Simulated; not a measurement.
# C₆H₈: a spread of methods and bases

Aim: run C₆H₈ under a spread of inputs, and see what each costs and gives.

Method: the settings change from run to run; program: unnamed code, Gaussian basis.

**1. The geometry**

The structure was relaxed beforehand with PBE0-D4 in a triple-zeta def2 set.

SMILES `C=C1CCC1=C`, 14 atoms, charge 0, spin multiplicity 1.

Atoms are counted from 1 here; the program's logs count them from 0.

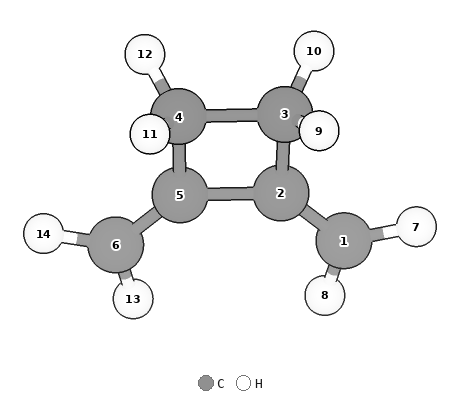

The structure; carbon grey, hydrogen white; atoms are numbered from 1 in the order of the file.

**2. SPW92/def2-mTZVPP**

The input, in.yaml:

```yaml
crystal:
  periodic: [false, false, false]
  atoms:
    - {symbol: C, position_ang: [-0.931738, -0.914056, 1.588030]}
    - {symbol: C, position_ang: [-0.153969, -0.452491, 0.617263]}
    - {symbol: C, position_ang: [1.269674, -0.741973, 0.178356]}
    - {symbol: C, position_ang: [1.090301, 0.305747, -0.955073]}
    - {symbol: C, position_ang: [-0.324779, 0.540993, -0.459685]}
    - {symbol: C, position_ang: [-1.318531, 1.329936, -0.847475]}
    - {symbol: H, position_ang: [-0.579768, -1.667659, 2.283509]}
    - {symbol: H, position_ang: [-1.945689, -0.551846, 1.717450]}
    - {symbol: H, position_ang: [2.033222, -0.491830, 0.917536]}
    - {symbol: H, position_ang: [1.440134, -1.764117, -0.165376]}
    - {symbol: H, position_ang: [1.747032, 1.174989, -0.883586]}
    - {symbol: H, position_ang: [1.156569, -0.097779, -1.967367]}
    - {symbol: H, position_ang: [-2.271297, 1.331354, -0.329522]}
    - {symbol: H, position_ang: [-1.211164, 1.998723, -1.694051]}
basis:
  gaussian: {orbitals: def2-mTZVPP}
hamiltonian: {xc: {name: SPW92}}
output: {forces: true}
```

On the command line:

```sh
dft run in.yaml --threads 4 --pin off --events-out ev --progress --plain --max-ram 10444MiB
```

What it wrote:

```text
Functional definition: SPW92
  name "SPW92"
  cite "Dirac, Proc. Camb. Phil. Soc. 26, 376 (1930) doi:10.1017/S0305004100016108"
  cite "Slater, Phys. Rev. 81, 385 (1951) doi:10.1103/PhysRev.81.385"
  cite "Perdew & Wang, Phys. Rev. B 45, 13244 (1992) doi:10.1103/PhysRevB.45.13244"
  exchange = slater_x
  correlation = pw_c
1568 factors; their error is unknown
mean field evaluation 1: about -6274.4421 eV, gradient 8.5e1 eV
mean field evaluation 2: about -6235.8361 eV, gradient 1.5e2 eV
mean field evaluation 4: about -6292.0960 eV, gradient 1.9e1 eV
mean field evaluation 8: about -6292.9343 eV, gradient 2.5e-1 eV
mean field evaluation 16: about -6292.8912 eV, gradient 1.6e-3 eV
mean field -6292.89123936 eV, -231.2594875716 hartree, gradient 4.6e-5 eV, S^2 0.000000; 0 other end points of the search recorded, 0 dependent functions left out
the calculation of the forces begins
reference -6292.89127781 eV, -231.2594889846 hartree; 22, 22 occupied and 132, 132 virtual orbitals, 1568 factors
Total energy: -6292.89127781 eV, -231.2594889846 hartree
Atom 0 at    -0.931738    -0.914056     1.588030 Å, force     0.137086     0.068655    -0.155496 eV/Å
Atom 1 at    -0.153969    -0.452491     0.617263 Å, force     0.204440     0.175500    -0.319252 eV/Å
Atom 2 at     1.269674    -0.741973     0.178356 Å, force    -0.431449     0.325081    -0.145709 eV/Å
Atom 3 at     1.090301     0.305747    -0.955073 Å, force    -0.345050    -0.181457     0.401328 eV/Å
Atom 4 at    -0.324779     0.540993    -0.459685 Å, force     0.280480    -0.265495     0.159341 eV/Å
Atom 5 at    -1.318531     1.329936    -0.847475 Å, force     0.170604    -0.124774     0.054840 eV/Å
Atom 6 at    -0.579768    -1.667659     2.283509 Å, force     0.128498    -0.260140     0.236009 eV/Å
Atom 7 at    -1.945689    -0.551846     1.717450 Å, force    -0.358996     0.140385     0.031160 eV/Å
Atom 8 at     2.033222    -0.491830     0.917536 Å, force     0.239824     0.085220     0.243812 eV/Å
Atom 9 at     1.440134    -1.764117    -0.165376 Å, force     0.045659    -0.331351    -0.110838 eV/Å
Atom 10 at     1.747032     1.174989    -0.883586 Å, force     0.205364     0.284942     0.028220 eV/Å
Atom 11 at     1.156569    -0.097779    -1.967367 Å, force     0.011938    -0.131760    -0.326670 eV/Å
Atom 12 at    -2.271297     1.331354    -0.329522 Å, force    -0.332942    -0.012703     0.196386 eV/Å
Atom 13 at    -1.211164     1.998723    -1.694051 Å, force     0.044543     0.227896    -0.293130 eV/Å
Dipole moment:     0.119806    -0.022117    -0.039405 e Å
```

Wall time 1.2 s (4 threads of Arm Neoverse V1, shared host).

Largest force 0.560 eV/Å, dipole 0.62 D.

**3. revPBE0/aug-cc-pVTZ**

Options: coordinates scaled by 0.92, high accuracy.

The input, in.yaml:

```yaml
crystal:
  periodic: [false, false, false]
  atoms:
    - {symbol: C, position_ang: [-0.857199, -0.840932, 1.460987]}
    - {symbol: C, position_ang: [-0.141652, -0.416292, 0.567882]}
    - {symbol: C, position_ang: [1.168101, -0.682615, 0.164088]}
    - {symbol: C, position_ang: [1.003077, 0.281288, -0.878667]}
    - {symbol: C, position_ang: [-0.298797, 0.497714, -0.422910]}
    - {symbol: C, position_ang: [-1.213048, 1.223541, -0.779677]}
    - {symbol: H, position_ang: [-0.533387, -1.534247, 2.100828]}
    - {symbol: H, position_ang: [-1.790034, -0.507698, 1.580054]}
    - {symbol: H, position_ang: [1.870565, -0.452484, 0.844133]}
    - {symbol: H, position_ang: [1.324923, -1.622988, -0.152146]}
    - {symbol: H, position_ang: [1.607269, 1.080990, -0.812899]}
    - {symbol: H, position_ang: [1.064043, -0.089957, -1.809978]}
    - {symbol: H, position_ang: [-2.089593, 1.224846, -0.303160]}
    - {symbol: H, position_ang: [-1.114271, 1.838825, -1.558527]}
basis:
  gaussian: {orbitals: aug-cc-pVTZ}
hamiltonian: {xc: {name: revPBE0}}
accuracy: high
output: {forces: true}
```

The command is unchanged.

What it wrote:

```text
Functional definition: revPBE0
  name "revPBE0"
  cite "Zhang & Yang, Phys. Rev. Lett. 80, 890 (1998) doi:10.1103/PhysRevLett.80.890"
  cite "Adamo & Barone, J. Chem. Phys. 110, 6158 (1999) doi:10.1063/1.478522"
  cite "Perdew, Burke & Ernzerhof, Phys. Rev. Lett. 77, 3865 (1996) doi:10.1103/PhysRevLett.77.3865"
  parameter a = 0.25
  parameter kappa = 1.245
  parameter beta = 0.06672455060314922
  exchange = (1 - a)*pbe_x(kappa = kappa, mu = beta*pi^2/3) + a*exact_x
  correlation = pbe_c(beta = beta)
6577 factors; integrals over basis functions are off by at most 2.9e-9 eV
mean field evaluation 1: about -6329.1148 eV, gradient 8.7e1 eV
mean field evaluation 2: about -6312.2615 eV, gradient 1.2e2 eV
mean field evaluation 4: about -6346.1840 eV, gradient 1.0e1 eV
mean field evaluation 8: about -6346.6915 eV, gradient 5.7e-1 eV
mean field evaluation 16: about -6346.6921 eV, gradient 1.2e-5 eV
mean field -6346.69214608 eV, -233.2366344260 hartree, gradient 2.1e-8 eV, S^2 0.000000; 0 other end points of the search recorded, 0 dependent functions left out
the calculation of the forces begins
reference -6346.69215330 eV, -233.2366346913 hartree; 22, 22 occupied and 438, 438 virtual orbitals, 6577 factors
Total energy: -6346.69215330 eV, -233.2366346913 hartree
Atom 0 at    -0.857199    -0.840932     1.460987 Å, force    -3.006701    -1.793315     3.763340 eV/Å
Atom 1 at    -0.141652    -0.416292     0.567882 Å, force     1.331561     0.157452    -0.920963 eV/Å
Atom 2 at     1.168101    -0.682615     0.164088 Å, force     2.069412    -1.366780     0.476554 eV/Å
Atom 3 at     1.003077     0.281288    -0.878667 Å, force     1.720939     0.666170    -1.724074 eV/Å
Atom 4 at    -0.298797     0.497714    -0.422910 Å, force     1.479129    -0.677023    -0.004064 eV/Å
Atom 5 at    -1.213048     1.223541    -0.779677 Å, force    -3.844664     3.059803    -1.508473 eV/Å
Atom 6 at    -0.533387    -1.534247     2.100828 Å, force     1.156813    -2.765271     2.625579 eV/Å
Atom 7 at    -1.790034    -0.507698     1.580054 Å, force    -3.733666     1.233208     0.594695 eV/Å
Atom 8 at     1.870565    -0.452484     0.844133 Å, force     2.736917     0.724128     2.589127 eV/Å
Atom 9 at     1.324923    -1.622988    -0.152146 Å, force     0.718378    -3.605337    -1.096306 eV/Å
Atom 10 at     1.607269     1.080990    -0.812899 Å, force     2.337512     3.040524     0.090565 eV/Å
Atom 11 at     1.064043    -0.089957    -1.809978 Å, force     0.328156    -1.290648    -3.597844 eV/Å
Atom 12 at    -2.089593     1.224846    -0.303160 Å, force    -3.544084     0.112006     1.800560 eV/Å
Atom 13 at    -1.114271     1.838825    -1.558527 Å, force     0.250298     2.505081    -3.088696 eV/Å
Dipole moment:     0.115417    -0.021310    -0.037963 e Å
```

It took 2 min on 4 threads of Arm Neoverse V1, shared host; peak memory 8.5 GiB.

Largest force 5.140 eV/Å, dipole 0.59 D.

**4. wB97M-V/ANO-RCC-VTZP**

This run has atoms shaken by 0.08 Å.

The input, in.yaml:

```yaml
crystal:
  periodic: [false, false, false]
  atoms:
    - {symbol: C, position_ang: [-0.882102, -0.746085, 1.617245]}
    - {symbol: C, position_ang: [-0.270013, -0.467004, 0.631827]}
    - {symbol: C, position_ang: [1.183440, -0.813811, 0.099962]}
    - {symbol: C, position_ang: [1.092478, 0.469237, -1.072600]}
    - {symbol: C, position_ang: [-0.393642, 0.518698, -0.423350]}
    - {symbol: C, position_ang: [-1.373228, 1.374734, -0.727681]}
    - {symbol: H, position_ang: [-0.629854, -1.730909, 2.255256]}
    - {symbol: H, position_ang: [-1.949760, -0.380532, 1.696348]}
    - {symbol: H, position_ang: [2.216828, -0.426349, 0.853975]}
    - {symbol: H, position_ang: [1.490898, -1.810768, -0.153035]}
    - {symbol: H, position_ang: [1.819898, 1.176341, -0.894050]}
    - {symbol: H, position_ang: [1.036927, -0.023457, -1.906093]}
    - {symbol: H, position_ang: [-2.243725, 1.204516, -0.198527]}
    - {symbol: H, position_ang: [-1.186431, 1.863045, -1.831235]}
basis:
  gaussian: {orbitals: ANO-RCC-VTZP}
hamiltonian: {xc: {name: wB97M-V}}
output: {forces: true}
```

The command is unchanged.

What it wrote:

```text
Functional definition: wB97M-V
  name "wB97M-V"
  cite "Mardirossian & Head-Gordon, J. Chem. Phys. 144, 214110 (2016) doi:10.1063/1.4952647"
  cite "Becke, J. Chem. Phys. 107, 8554 (1997) doi:10.1063/1.475007"
  cite "Vydrov & Van Voorhis, J. Chem. Phys. 133, 244103 (2010) doi:10.1063/1.3521275"
  # Of w^i u^j: cxij and so on, Table III.
  parameter omega = 0.3/bohr
  parameter cx = 0.15
  parameter cx01 = 1.007
  parameter cx10 = 0.259
  parameter css00 = 0.443
  parameter css04 = -1.437
  parameter css10 = -4.535
  parameter css20 = -3.390
  parameter css43 = 4.278
  parameter cos00 = 1.000
  parameter cos10 = 1.358
  parameter cos20 = 2.924
  parameter cos21 = -8.812
  parameter cos60 = -1.390
  parameter cos61 = 9.142
  parameter b = 6.0
  parameter c = 0.01
  gx(w, u) = 1 - cx + cx01*u + cx10*w
  gss(w, u) = css00 + css04*u^4 + css10*w + css20*w^2 + css43*w^4*u^3
  gos(w, u) = cos00 + cos10*w + (cos20 + cos21*u)*w^2 + (cos60 + cos61*u)*w^6
  exchange = spin_sum(e_x_unif_sr(omega)*gx(b97_w, b97_u_x)) + cx*exact_x_sr(omega) + exact_x_lr(omega)
  correlation = spin_sum(e_c_pw_mod_same_spin*gss(b97_w, b97_u_same))
      + integral(e_c_pw_mod_opposite_spin*gos(b97_w_opposite, b97_u_opposite)) + vv10(b, c)
1722 factors; their error is unknown
516 factors; integrals over basis functions are off by at most 1.1e-5 eV
mean field evaluation 1: about -6342.8989 eV, gradient 5.0e1 eV
mean field evaluation 2: about -6346.0857 eV, gradient 3.3e1 eV
mean field evaluation 4: about -6348.7681 eV, gradient 2.7e0 eV
mean field evaluation 8: about -6348.7955 eV, gradient 4.2e-2 eV
mean field evaluation 16: about -6348.7427 eV, gradient 1.5e-4 eV
mean field -6348.74268817 eV, -233.3119904578 hartree, gradient 7.5e-5 eV, S^2 0.000000; 0 other end points of the search recorded, 0 dependent functions left out
the calculation of the forces begins
reference -6348.74277885 eV, -233.3119937904 hartree; 22, 22 occupied and 270, 270 virtual orbitals, 1722 factors
Total energy: -6348.74277885 eV, -233.3119937904 hartree
Relativity: scalar
Atom 0 at    -0.882102    -0.746085     1.617245 Å, force    -7.408486    -5.569165     9.655063 eV/Å
Atom 1 at    -0.270013    -0.467004     0.631827 Å, force     9.043709     2.347818    -9.191949 eV/Å
Atom 2 at     1.183440    -0.813811     0.099962 Å, force     3.245170     3.461373     1.999910 eV/Å
Atom 3 at     1.092478     0.469237    -1.072600 Å, force    -3.874835    -3.281472     7.249098 eV/Å
Atom 4 at    -0.393642     0.518698    -0.423350 Å, force     1.092684     3.082012    -1.426659 eV/Å
Atom 5 at    -1.373228     1.374734    -0.727681 Å, force     2.980460    -0.507659    -4.008931 eV/Å
Atom 6 at    -0.629854    -1.730909     2.255256 Å, force    -0.420329     2.699558    -1.146784 eV/Å
Atom 7 at    -1.949760    -0.380532     1.696348 Å, force     1.333910    -0.254286     0.461595 eV/Å
Atom 8 at     2.216828    -0.426349     0.853975 Å, force    -3.489117    -1.227095    -1.688494 eV/Å
Atom 9 at     1.490898    -1.810768    -0.153035 Å, force    -0.328176    -0.399312    -0.581873 eV/Å
Atom 10 at     1.819898     1.176341    -0.894050 Å, force     1.022510     1.636841     0.152567 eV/Å
Atom 11 at     1.036927    -0.023457    -1.906093 Å, force     0.123926    -1.927528    -5.265747 eV/Å
Atom 12 at    -2.243725     1.204516    -0.198527 Å, force    -2.187522     0.513882     0.492352 eV/Å
Atom 13 at    -1.186431     1.863045    -1.831235 Å, force    -1.133903    -0.574966     3.299852 eV/Å
Dipole moment:     0.022302    -0.094466    -0.089235 e Å
```

Run time: 35 s. Hardware: 4 threads of Arm Neoverse V1, shared host; peak memory 1.7 GiB.

Largest force 13.384 eV/Å, dipole 0.63 D.

**5. RPBE/def2-mTZVPP**

Set apart from the defaults: a point charge of 0.50 e beside it, D4 dispersion.

The input, in.yaml:

```yaml
crystal:
  periodic: [false, false, false]
  atoms:
    - {symbol: C, position_ang: [-0.931738, -0.914056, 1.588030]}
    - {symbol: C, position_ang: [-0.153969, -0.452491, 0.617263]}
    - {symbol: C, position_ang: [1.269674, -0.741973, 0.178356]}
    - {symbol: C, position_ang: [1.090301, 0.305747, -0.955073]}
    - {symbol: C, position_ang: [-0.324779, 0.540993, -0.459685]}
    - {symbol: C, position_ang: [-1.318531, 1.329936, -0.847475]}
    - {symbol: H, position_ang: [-0.579768, -1.667659, 2.283509]}
    - {symbol: H, position_ang: [-1.945689, -0.551846, 1.717450]}
    - {symbol: H, position_ang: [2.033222, -0.491830, 0.917536]}
    - {symbol: H, position_ang: [1.440134, -1.764117, -0.165376]}
    - {symbol: H, position_ang: [1.747032, 1.174989, -0.883586]}
    - {symbol: H, position_ang: [1.156569, -0.097779, -1.967367]}
    - {symbol: H, position_ang: [-2.271297, 1.331354, -0.329522]}
    - {symbol: H, position_ang: [-1.211164, 1.998723, -1.694051]}
basis:
  gaussian: {orbitals: def2-mTZVPP, point_charges: [{charge: 0.50, position_ang: [6.759, -0.663, -0.347]}]}
hamiltonian: {xc: {name: RPBE}, dispersion: d4}
output: {forces: true}
```

The command is unchanged.

What it wrote:

```text
Functional definition: RPBE
  name "RPBE"
  cite "Hammer, Hansen & Nørskov, Phys. Rev. B 59, 7413 (1999) doi:10.1103/PhysRevB.59.7413"
  cite "Perdew, Burke & Ernzerhof, Phys. Rev. Lett. 77, 3865 (1996) doi:10.1103/PhysRevLett.77.3865"
  parameter kappa = 0.804
  parameter beta = 0.06672455060314922
  exchange = rpbe_x(kappa = kappa, mu = beta*pi^2/3)
  correlation = pbe_c(beta = beta)
1568 factors; their error is unknown
mean field evaluation 1: about -6337.2347 eV, gradient 7.8e1 eV
mean field evaluation 2: about -6303.7627 eV, gradient 1.4e2 eV
mean field evaluation 4: about -6352.5640 eV, gradient 1.6e1 eV
mean field evaluation 8: about -6353.1319 eV, gradient 2.2e-1 eV
mean field evaluation 16: about -6353.0876 eV, gradient 1.4e-3 eV
mean field -6353.08764890 eV, -233.4716648196 hartree, gradient 5.0e-5 eV, S^2 0.000000; 0 other end points of the search recorded, 0 dependent functions left out
the calculation of the forces begins
reference -6353.08768998 eV, -233.4716663294 hartree; 22, 22 occupied and 132, 132 virtual orbitals, 1568 factors
Total energy: -6354.25338873 eV, -233.5145049680 hartree
Atom 0 at    -0.931738    -0.914056     1.588030 Å, force    -0.298417    -0.203814     0.412583 eV/Å
Atom 1 at    -0.153969    -0.452491     0.617263 Å, force     0.091522     0.200002    -0.272625 eV/Å
Atom 2 at     1.269674    -0.741973     0.178356 Å, force     0.258086    -0.227691     0.095717 eV/Å
Atom 3 at     1.090301     0.305747    -0.955073 Å, force     0.198283     0.127472    -0.275328 eV/Å
Atom 4 at    -0.324779     0.540993    -0.459685 Å, force     0.181075    -0.239911     0.193189 eV/Å
Atom 5 at    -1.318531     1.329936    -0.847475 Å, force    -0.394072     0.335726    -0.173806 eV/Å
Atom 6 at    -0.579768    -1.667659     2.283509 Å, force     0.068191    -0.202369     0.197216 eV/Å
Atom 7 at    -1.945689    -0.551846     1.717450 Å, force    -0.263403     0.080257     0.045061 eV/Å
Atom 8 at     2.033222    -0.491830     0.917536 Å, force     0.198550     0.072086     0.230550 eV/Å
Atom 9 at     1.440134    -1.764117    -0.165376 Å, force     0.034076    -0.285318    -0.090900 eV/Å
Atom 10 at     1.747032     1.174989    -0.883586 Å, force     0.164904     0.253073     0.013322 eV/Å
Atom 11 at     1.156569    -0.097779    -1.967367 Å, force     0.010650    -0.103819    -0.274001 eV/Å
Atom 12 at    -2.271297     1.331354    -0.329522 Å, force    -0.252434     0.010590     0.121338 eV/Å
Atom 13 at    -1.211164     1.998723    -1.694051 Å, force     0.004145     0.184050    -0.222137 eV/Å
Dipole moment:    -0.002004    -0.003289    -0.026586 e Å
```

Run time: 1.9 s. Hardware: 4 threads of Arm Neoverse V1, shared host.

Largest force 0.548 eV/Å, dipole 0.13 D.

**6. rPW86-PBE/STO-3G**

Options: charge -1, multiplicity 2.

Changes to in.yaml since step 5:

```diff
@@ -18,4 +18,6 @@
 basis:
-  gaussian: {orbitals: def2-mTZVPP, point_charges: [{charge: 0.50, position_ang: [6.759, -0.663, -0.347]}]}
-hamiltonian: {xc: {name: RPBE}, dispersion: d4}
+  gaussian: {orbitals: STO-3G}
+total_charge: -1
+magnetization: {spin_polarized: true, initial_magnetization: 1}
+hamiltonian: {xc: {name: rPW86-PBE}}
 output: {forces: true}
```

Launched as before.

What it wrote:

```text
Functional definition: rPW86-PBE
  name "rPW86-PBE"
  cite "Murray, Lee & Langreth, J. Chem. Theory Comput. 5, 2754 (2009) doi:10.1021/ct900365q"
  cite "Perdew, Burke & Ernzerhof, Phys. Rev. Lett. 77, 3865 (1996) doi:10.1103/PhysRevLett.77.3865"
  parent pbe
  exchange = rpw86_x
  correlation = pbe_c
535 factors; integrals over basis functions are off by at most 4.3e-5 eV
mean field evaluation 1: about -6281.8279 eV, gradient 1.6e1 eV
mean field evaluation 2: about -6278.0173 eV, gradient 3.0e1 eV
mean field evaluation 4: about -6283.5101 eV, gradient 8.4e-1 eV
mean field evaluation 8: about -6283.3244 eV, gradient 6.4e-3 eV
mean field -6283.32444036 eV, -230.9079141930 hartree, gradient 6.5e-5 eV, S^2 0.753516; 0 other end points of the search recorded, 0 dependent functions left out
the calculation of the forces begins
reference -6283.32452250 eV, -230.9079172115 hartree; 23, 22 occupied and 15, 16 virtual orbitals, 535 factors
Total energy: -6283.32452250 eV, -230.9079172115 hartree
Atom 0 at    -0.931738    -0.914056     1.588030 Å, force    -2.059153    -1.621331     3.039325 eV/Å
Atom 1 at    -0.153969    -0.452491     0.617263 Å, force     1.231917     2.691813    -3.846909 eV/Å
Atom 2 at     1.269674    -0.741973     0.178356 Å, force    -0.083864    -0.180831     0.260194 eV/Å
Atom 3 at     1.090301     0.305747    -0.955073 Å, force    -0.154348     0.224926    -0.181775 eV/Å
Atom 4 at    -0.324779     0.540993    -0.459685 Å, force     2.270111    -3.339047     2.694426 eV/Å
Atom 5 at    -1.318531     1.329936    -0.847475 Å, force    -2.772021     2.514248    -1.449462 eV/Å
Atom 6 at    -0.579768    -1.667659     2.283509 Å, force    -0.014570    -0.387670     0.464936 eV/Å
Atom 7 at    -1.945689    -0.551846     1.717450 Å, force    -0.440146     0.065312     0.164188 eV/Å
Atom 8 at     2.033222    -0.491830     0.917536 Å, force     0.937245     0.108588     0.510059 eV/Å
Atom 9 at     1.440134    -1.764117    -0.165376 Å, force     0.467334    -0.899786    -0.348208 eV/Å
Atom 10 at     1.747032     1.174989    -0.883586 Å, force     0.842550     0.657659    -0.082921 eV/Å
Atom 11 at     1.156569    -0.097779    -1.967367 Å, force     0.374438    -0.351061    -0.941749 eV/Å
Atom 12 at    -2.271297     1.331354    -0.329522 Å, force    -0.446129     0.098479     0.127496 eV/Å
Atom 13 at    -1.211164     1.998723    -1.694051 Å, force    -0.153364     0.418700    -0.409601 eV/Å
Dipole moment:     0.506603    -0.093607    -0.166702 e Å
```

It took 2.7 s on 4 threads of Arm Neoverse V1, shared host.

Largest force 4.854 eV/Å, ⟨S²⟩ 0.754.

(Part 1 of 2 ends here.)
